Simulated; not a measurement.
**Zr in [Kr] 4d2 5s2: an all-electron calculation**

What are the levels of neutral zirconium, how large are its shells, and how does its energy divide?

The numbers are computed with a radial shooting solver on a logarithmic mesh, Libxc functionals (non-relativistic Kohn-Sham, r2SCAN, spin-polarised, spherical densities, point nucleus; open shells are filled with parallel spins first), except any that are marked as measured or tabulated.

## (1) The atom as given

- element: zirconium (Z = 40)
- charge: 0
- electrons: 40
- configuration: [Kr] 4d2 5s2

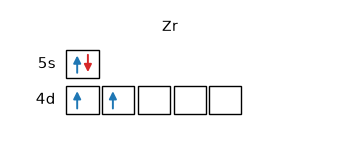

The shells outside the core, filled by Hund's rule for the drawing.

## (2) Self-consistent calculation

The run's settings:

```text
Z 40
configuration [Kr] 4d2 5s2 5p0 6s0
relativity non-relativistic
functional r2scan,r2scan
spin polarised
nucleus point
```

What does the calculation give?

**Answer**, as computed:

| quantity | value |
| --- | --- |
| total energy | -3540.88661 hartree |
| exchange-correlation share of it | 3.18 % |
| −T/E | 0.9995 |
| highest occupied level | 5s down, -3.985 eV |
| most extended occupied level | 5s down, <r> = 4.06 bohr |
| radius at density 0.001 e/bohr³ | 5.15 bohr |
| maxima of the radial density | 4 |
| ionisation energy, NIST | 6.634 (exp.) eV |

What this shows: The radial density shows 4 maxima for 5 occupied principal shells; where shells overlap, one shows as a shoulder or not at all. −T/E = 0.9995, near the virial value of 1. The top level binds by 3.985 eV, 60 % of the NIST ionisation energy of 6.634 eV; the potential of a semilocal functional falls off too fast, so its top eigenvalue is too shallow. Relativity is left out here, which matters for elements this heavy. Open shells are spherical and high-spin; term and fine-structure splittings are not resolved.

**Sources of the measured values.**

NIST reports: ionisation energy of Zr 6.63413 eV.

Time and hardware: the run behind this took 0.18 s of wall time on one thread (processor not recorded).
